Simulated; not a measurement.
# A series of single points on GaP

System: GaP (C2, 2 atoms in the cell).
Method: DFT LDA, scalar-relativistic, plane waves, PAW, PAW set soft_1, no spin polarisation.

The 5 runs differ only in the geometry, by a strain of the cell at fixed fractional positions. Against run 3, the strain is εxx = −0.52 η, εyy = η and εzz = −0.52 η. The structure derives from an entry of the Crystallography Open Database.

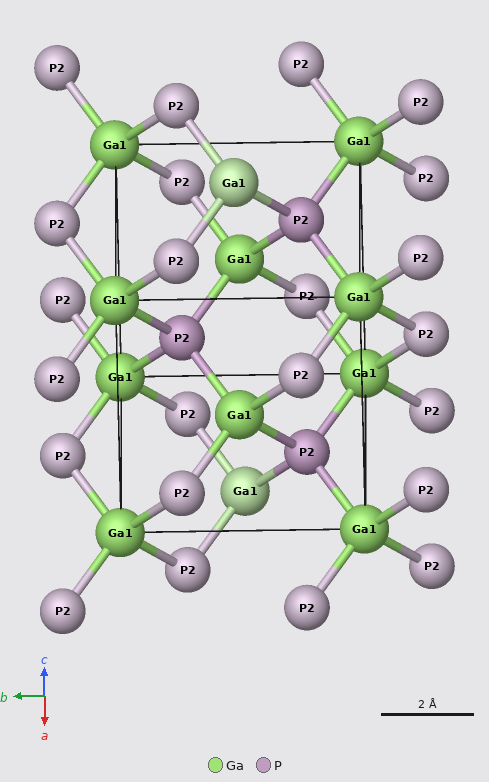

Figure 1. The structure of run 3 (ball-and-stick view of the cell 2 times as large as that of the calculation, set on its symmetry axes, seen at an oblique angle; neighbours outside the cell are drawn fainter; atoms are numbered from 1 in the order of the input).

### Input of run 3
```yaml
crystal:
  lattice:
    - [0.0, 2.7585156553, 2.6643007407]
    - [2.6643007407, 0.0, 2.6643007407]
    - [2.6643007407, 2.7585156553, 0.0]
  atoms:
    - { symbol: Ga, position: [-0.0045318769, 0.0045318769, 0.0045318769] }
    - { symbol: P, position: [0.7602014103, 0.7397985897, 0.7397985897] }
basis:
  ecutwfc: 420
kpoints:
  mp_grid: { grid: [10, 10, 10] }
hamiltonian:
  xc: lda
  pseudopotentials: { kind: paw, paw: { folder: soft_1 } }
scf:
  occupations: { method: gaussian, width: 0.05 }
output:
  forces: true
  stress: true
  eigenvalues: true
```

Command:
```bash
dft run input.yaml --threads 1 --pin off --max-ram 2048MiB --backend cpu --events-out ev --progress --plain --runs-dir out
```

Lattice vectors (Å) and fractional positions of run 3:
```
   0.000000    2.758516    2.664301
   2.664301    0.000000    2.664301
   2.664301    2.758516    0.000000
Ga -0.004532  0.004532  0.004532
P   0.760201  0.739799  0.739799
```

Run 2 differs from it as follows:
```diff
-    - [0.0, 2.7585156553, 2.6643007407]
-    - [2.6643007407, 0.0, 2.6643007407]
-    - [2.6643007407, 2.7585156553, 0.0]
+    - [0.0, 2.5698162554, 2.7586504406]
+    - [2.7586504406, 0.0, 2.7586504406]
+    - [2.7586504406, 2.5698162554, 0.0]
```

### Results, with one run withheld

```tsv
run	strain parameter η (%)	free energy per atom, from the lowest run given (meV)	pressure (GPa)	gap on the mesh (eV)
1	−9.1176	29.22	0.33	0.33
2	−6.8406	?	?	?
3	0.0000	0.00	0.24	1.00
4	2.2867	12.07	0.26	0.89
5	4.5637	33.25	0.31	0.76
```

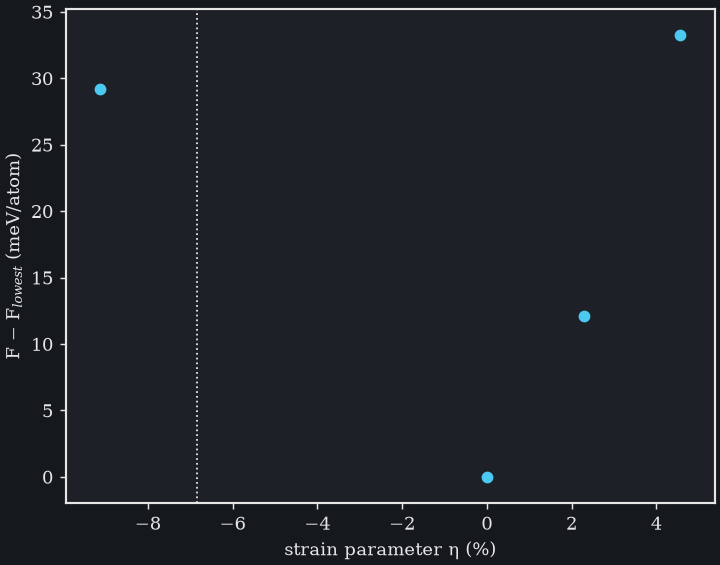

Figure 2. Free energy per atom of the runs given; the dotted line marks run 2.

Estimate the energy of run 2 from the others.

A quadratic polynomial in the coordinate, fitted to the 4 runs given, misses them by at most 0.38 meV per atom. With x = η + 0.5668, it reads F = −2.1383 + 2.9156 x + 0.77008 x² (meV per atom). At run 2 it gives 9.88 meV per atom, and the run itself gives 11.86. The fit has its minimum at η = −2.4599 %. So low a polynomial doesn't follow these energies more closely. The gap on the mesh lies between 0.33 eV (run 1) and 1.00 eV (run 3); run 2 has 0.62 eV. These are gaps of this functional on this mesh, which can miss the band edges; they aren't the measured gap.

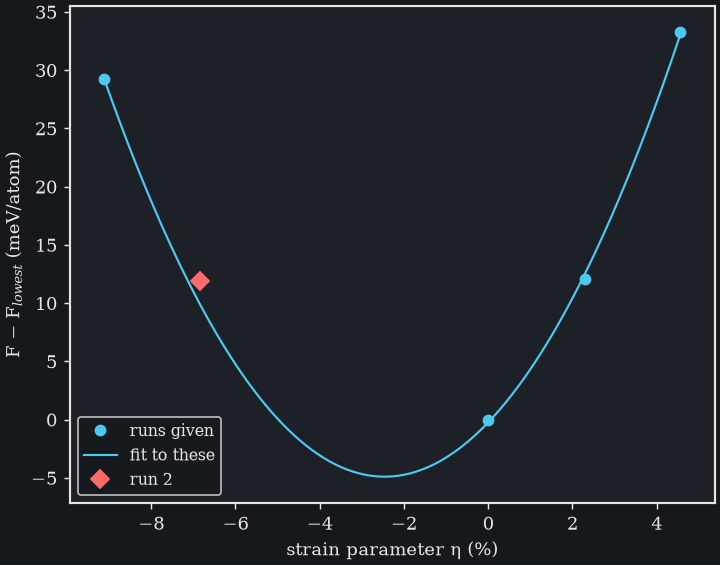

Figure 3. The fit and the withheld run.

### Output, shortened to warnings, some set-up lines, iterations and results (run 2)
```
Warning: [file] the record states the generating functional pbe (its physics header spells it `PBE`), which answers neither for hamiltonian.xc's functional nor for the lda family's — results may be inconsistent (PPs are generated against a specific XC)
Warning: [file] the record states the generating functional pbe (its physics header spells it `PBE`), which answers neither for hamiltonian.xc's functional nor for the lda family's — results may be inconsistent (PPs are generated against a specific XC)
Basis set: ecut = 420 eV, 789 PW (Γ)
Symmetry: 2 space group operations
k-points: 282 of 1000 (time reversal used)
Initial density: superposition of atomic densities (chi_scale 0.1, normalization cell, long waves kept (reshape's long-wave potential 0.00 eV rms))
[...]
SCF iter   1: F=—  HF=-4433.906257 eV  |F-HF|=—  |Δ(HF+E_count)|=         —  Δρ=4.49e-2  dr2=6.69e-1  ethr=3.10e-3  ⟨swp⟩=6.3  Hψ=25543  notcnv=0
SCF iter   2: F=—  HF=-4433.726672 eV  |F-HF|=—  |Δ(HF+E_count)|=   1.80e-1  Δρ=2.02e-2  dr2=9.06e-2  ethr=3.10e-3  ⟨swp⟩=2.1  Hψ=7275  notcnv=0
SCF iter   3: F=—  HF=-4433.712683 eV  |F-HF|=—  |Δ(HF+E_count)|=   1.40e-2  Δρ=5.25e-3  dr2=1.05e-2  ethr=5.03e-4  ⟨swp⟩=3.1  Hψ=7338  notcnv=0
SCF iter   4: F=—  HF=-4433.708805 eV  |F-HF|=—  |Δ(HF+E_count)|=   3.88e-3  Δρ=2.35e-3  dr2=7.80e-4  ethr=5.81e-5  ⟨swp⟩=2.0  Hψ=7334  notcnv=0
SCF iter   5: F=—  HF=-4433.708465 eV  |F-HF|=—  |Δ(HF+E_count)|=   3.40e-4  Δρ=5.40e-4  dr2=4.31e-5  ethr=4.33e-6  ⟨swp⟩=2.0  Hψ=6131  notcnv=0
SCF iter   6: F=—  HF=-4433.708465 eV  |F-HF|=—  |Δ(HF+E_count)|=   1.25e-7  Δρ=2.96e-5  dr2=2.12e-7  ethr=2.39e-7  ⟨swp⟩=2.3  Hψ=4545  notcnv=0
SCF iter   7: F=-4433.708465 eV  HF=-4433.708465 eV  |F-HF|=2.20e-9  |Δ(HF+E_count)|=   1.36e-7  Δρ=5.99e-6  dr2=7.15e-9  ethr=5.56e-10  ⟨swp⟩=6.2  Hψ=19110  notcnv=0
SCF 1 converged in 7 iterations: F = -4433.708465 eV  dr2 = 7.15e-9
SCF converged after 7 iterations
Free energy (F): -4433.708465 eV
Harris-Foulkes:  -4433.708465 eV  (|F-HF|=2.20e-9)
Internal energy: -4433.708465 eV  (E = F + TS)
E sigma→0 (E₀):  -4433.708465 eV
Fermi energy:    7.920894 eV
--- Per-component energies (eV) ---
  E_band       = -58.408548
  E_kinetic    = 182.142376
  E_local      = -1656.718487  (includes V_loc(G=0)·N_el)
  E_nonlocal   = -57.298489
  E_hartree    = 1005.411887
  E_xc         = -135.953533
  E_vxc        = -118.592098  (∫ρ·V_xc dr)
  E_paw        = -2445.034364  (= ΣΔE_a)
  E_vpaw       = -418.761819  (= ΣTr[D̂ρ^β])
  E_aug_tail   = -0.000219  (compensation charges beyond the density's cutoff)
  E_ewald      = -1328.103468
  E_core_change = 1.845833  (= ΣΔE_core)
  E_smearing   = -0.000000  (= −TS)
  E_closure    = 0.000000  (closes the sum)
  Σ components = -4433.708465   (vs F -4433.708465, Δ=0.00e0)
--- Forces (eV/Å), atoms counted from 1 ---
  atom   1  Ga    -0.84747683     0.00000000     0.00000000
  atom   2  P      0.84747115     0.00000000     0.00000000
  max |Σ_I F_I| component: 5.68e-6 eV/Å
--- Stress (GPa, compression-positive) ---
       -1.507522       0.000000       0.000000
        0.000000       3.577712      -2.662584
        0.000000      -2.662584      -1.179236
  P = ⅓ Tr σ = 0.2970 GPa (2.970 kbar)
```

The program warns: the PAW datasets were made with another functional.

Time and hardware: 5 timed runs behind this (LDA single point; inputs of 2 atoms) took 14 to 18 s of wall time each (median 17 s), on one thread of Intel Xeon Platinum 8259CL (Skylake/Cascade Lake). The hosts were shared, so the times are rough. The program was a development build.
